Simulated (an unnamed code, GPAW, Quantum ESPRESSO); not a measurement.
# Simulated XPS, UPS and emission spectra of NaH, part 8 of 8

Aim: the valence spectrum of NaH from He I to hard X-rays, and which orbitals make each feature.

unnamed code, Quantum ESPRESSO 7.5 and GPAW 26.7.0; DFT, LDA, plane-wave PAW, default files, scalar-relativistic (the session's first sound run).

So far. Step 4 (Quantum ESPRESSO: self-consistent run): At this level the gap is 3.37 eV on the k-mesh of the self-consistent run, which can miss the band edges. Step 7 (Quantum ESPRESSO: bands): The path shows an indirect gap of 3.36 eV (valence top at W, conduction bottom at L). The least direct gap is 4.26 eV.

## (10) Other settings: scf.mixing.algorithm = "broyden" and scf.mixing.beta = 0.7

This step: DFT, LDA, plane-wave PAW, default files, scalar-relativistic; changed: scf.mixing.algorithm = "broyden", scf.mixing.beta = 0.7 (unnamed code).

Some settings are changed to see whether the read-outs move.

File input.yaml:

```yaml
crystal:
  lattice:
    - [0.0, 2.44, 2.44]
    - [2.44, 0.0, 2.44]
    - [2.44, 2.44, 0.0]
  atoms:
    - { symbol: Na, position: [0.0, 0.0, 0.0] }
    - { symbol: H, position: [0.5, 0.5, 0.5] }
kpoints:
  mp_grid: { grid: [14, 14, 14] }
scf:
  occupations: { method: fermi_dirac, width: 0.05 }
  n_extra_bands: 8
  mixing: { algorithm: broyden, beta: 0.7 }
hamiltonian:
  xc: lda
  pseudopotentials: { kind: paw }
output:
  forces: true
  stress: true
  dos:
    projected: true
    de: 0.05
    e_range: [-30, 12]
    nscf_kmesh: { grid: [24, 24, 24] }
```

Run with:

```
> dft run input.yaml --threads 4 --pin off --max-ram 12288MiB --backend cpu --events-out ev --progress --plain --runs-dir out
```

Numbers of over 12 decimals in the logs are rounded to 6 here.

Output:

```text
[...]
Crystal: 2 atoms, lattice volume = 29.054 Å³
Basis set: ecut = 420 eV, 537 PW (Γ)
Bands: 13, of which v1, the nominal top of the filled ones, is band 5 counted from 1 (4 counted from 0)
Symmetry: 48 space group operations
[...]
k-points: 104 of 2744
[...]
SCF iter   1: F=—  HF=-1482.672055 eV  |F-HF|=—  |Δ(HF+E_count)|=         —  Δρ=1.17e-2  dr2=3.15e-2  ethr=1.77e-3  ⟨swp⟩=5.1  Hψ=7589  notcnv=0  defer=120
[...]
SCF iter   5: F=-1482.657637 eV  HF=-1482.657637 eV  |F-HF|=8.41e-11  |Δ(HF+E_count)|=   2.08e-7  Δρ=1.01e-6  dr2=2.21e-10  ethr=1.00e-9  ⟨swp⟩=7.9  Hψ=6171  notcnv=0
SCF 1 converged in 5 iterations: F = -1482.657637 eV  dr2 = 2.21e-10
[...]
SCF converged after 5 iterations
Stability not checked: this state was not tested for a lower state beside it, because the mixer in use, unlike msr1, does not test its closes by its own steps (another_mixer; see scf.mixing.algorithm and scf.lower_state_search)
Free energy (F): -1482.657637 eV
[...]
Internal energy: -1482.657637 eV  (E = F + TS)
E sigma→0 (E₀):  -1482.657637 eV
Fermi energy:    2.300337 eV
[...]
--- Stress (GPa, compression-positive) ---
       -2.611605      -0.000000       0.000000
       -0.000000      -2.611605      -0.000000
        0.000000       0.000000      -2.611605
  P = ⅓ Tr σ = -2.6116 GPa (-26.116 kbar)
--- Band table (eV; the first three rows and the last of 104) ---
  k-point 0: bands = [... 1 lower, -21.6840, -21.6840, -21.6840, -3.1283, 10.6992, 15.5479, 15.5479, 15.5479, ... 4 higher]
  k-point 1: bands = [... 1 lower, -21.6884, -21.6845, -21.6845, -3.0408, 10.4101, 14.1149, 15.1794, 15.1794, ... 4 higher]
  k-point 2: bands = [... 1 lower, -21.7008, -21.6860, -21.6860, -2.7820, 9.5253, 12.7502, 14.6581, 14.6581, ... 4 higher]
  k-point 103: bands = [... 1 lower, -21.7438, -21.7329, -21.7158, 0.5595, 5.8212, 6.6109, 8.4595, 15.9653, ... 4 higher]
```

Elapsed: 1.2 s, on 4 threads of Intel Xeon Platinum 8488C (Sapphire Rapids), shared host; peak memory 0.36 GiB; 3.9 s of CPU time.

This step gave:

- free energy: -1482.6576 eV
- Fermi energy: 2.300 eV
- pressure: -2.612 GPa
- gap on the k-mesh: 3.374 eV
- share of occupied states in no projected shell: 0.0036 of the occupied states in the window

The DOS has structure finer than the step of the table below, so its rows give means over 5 eV, whole bins alone (the curve runs from -23.8 to 13.7 eV). Peaks (eV: height): total -22.2: 36.3; H 1s -0.1: 1.42; Na 3s -1.7: 0.167, 5.1: 0.726; Na 3p* 4.8: 0.583, 13.4: 1.11; Na 2p -22.2: 36.3.

* holds the states left over by the projection beside any projected weight of its own. Table of DOS by E, zero at the valence-band maximum; means over each step; values in states/eV/cell:

```
E (eV)   total     H 1s   Na 3s   Na 3p*  Na 2p
   -20    1.20  0.00107  8.6e-4        0   1.20
   -15       0        0       0        0      0
   -10       0        0       0        0      0
    -5  0.0426   0.0177  0.0247   1.9e-4      0
     0   0.357    0.287  0.0630  0.00726      0
     5   0.517   0.0544   0.221    0.242      0
    10   0.687   0.0259  0.0678    0.593      0
```

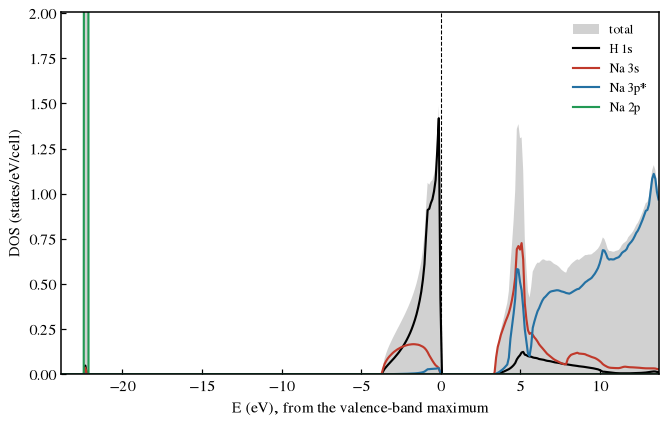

DOS, plotted against E. The peaks of deep states run off the scale.

Simulated valence spectra by photon energy, shown to 13 eV, since a deeper line would dwarf them at some energies; the 100 % can be that line's tail at the edge; this run's widths, added to any smearing of the DOS itself: Gaussian 0.15 eV, Lorentzian 0.05 eV plus 0.08 an eV of depth. The intensity by binding energy, zero at the valence-band maximum; values in % of the maximum within 13 eV:

```
binding energy (eV)  21.2 eV  40.8 eV  1486.7 eV  8047.8 eV
                  0     40.3     40.3       23.3       12.8
                  2     19.0     20.5       95.9       96.9
                  4    0.826     1.21       14.8       7.74
                  6    0.143    0.524       11.9       2.37
                  8   0.0647    0.550       14.8       2.44
                 10   0.0372    0.690       19.8       3.06
                 12        -    0.952       28.1       4.24
```

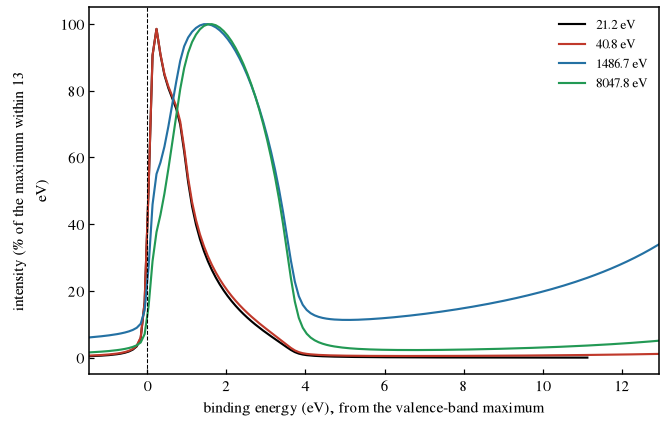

Intensity against binding energy.

Spectra as before, but with a recipe of its own (widths, and in some runs the light), which changes peak heights and what is resolved: Gaussian 0.15 eV, Lorentzian 0.05 eV plus 0.08 times the binding energy, linear light, analyser at 0°, Fermi edge at 20 K; some photon energies differ too.

Side by side:

```
              quantity  this run  base run  difference
gap on the k-mesh (eV)    3.3743    3.3743      1.5e-5
```

The gap on the k-mesh moves by 0.00 eV at most against the base run, and the converged energy is the same to the last digits.

## (11) Cross-check between programs

Same cell, functional and SCF mesh; potentials, basis and cutoffs are each program's own. Levels count from each run's own zero. The LCAO run uses a double-zeta polarised basis, which isn't converged: its levels can miss those of plane waves by tenths of an eV or more, filled ones included.

```
            quantity  unnamed   QE  GPAW  GPAW LCAO
gap on the path (eV)    3.36  3.36  3.37       3.45
```

## (12) Results

| Quantity | Value |
| --- | --- |
| least gap on the mesh and the path | 3.36 eV |
| strongest listed peak within 13 eV of the zero, at 1486.7 eV | 1.6 eV binding, mostly Na 3s |
| strongest listed peak within 13 eV of the zero, at 21.2 eV | 0.3 eV binding, mostly H 1s |
| LDA (2.7 s on 4 threads) | gap 3.36 eV, highest Al Kα peak within 13 eV at 1.6 eV (Na 3s) |
| PBEsol (1.4 s on 4 threads) | gap 3.52 eV, highest Al Kα peak within 13 eV at 1.5 eV (Na 3s) |
| qe | gap 3.36 eV, highest Al Kα peak within 13 eV at 1.6 eV (Na 3s) |
| other settings (1.2 s on 4 threads) | gap 3.37 eV, highest Al Kα peak within 13 eV at 1.5 eV (Na 3s) |

What this shows: NaH is an insulator or semiconductor at the base level (gap 3.36 eV), and its valence spectrum changes with photon energy as the shells' cross sections do. At 21.2 eV the valence spectrum has its highest listed peak within 10.8 eV at 0.3 eV (H 1s). At 1486.7 eV the valence spectrum has its highest listed peak within 13 eV at 1.6 eV (Na 3s), and the deeper Na 2p line at 22.3 eV is higher still (without the spin–orbit splitting that a measurement shows). The shell named is the one with most of the intensity, cross sections included, not always the one with most states there. With PBEsol, the gap on the path moves from 3.36 to 3.52 eV. The plane-wave programs agree on the gap on the path to 0.01 eV. At 21.2 eV the area is led by H 1s (98 %), at 8047.8 eV by Na 2p (94 %), a shell that the model's window at 21.2 eV leaves out. These are Kohn–Sham levels; self-energy shifts and satellites are missing. Each run has its own recipe for the spectra (widths, photon energies, in some runs the light), so peak heights and places can differ between runs for that reason too. Semilocal Kohn–Sham gaps are too small as a rule.

[Logs are printed without paths, hosts, clocks, repeated set-up lines and the standing remarks that a program may print on its own settings, such as how far it seeks lower states.]

[Hosts, paths, dates, database ids (printed as entryN), source tags and the programs' standing remarks are cut or masked in the printed files.]

[Maps of the electrostatic potential energy from the unnamed code leave out the sawtooth potential of an applied field or a dipole correction, so their vacuum need not be flat; work functions include it.]

[Peak lists hold at most the 14 tallest peaks of each spectrum; further lines can be left out.]
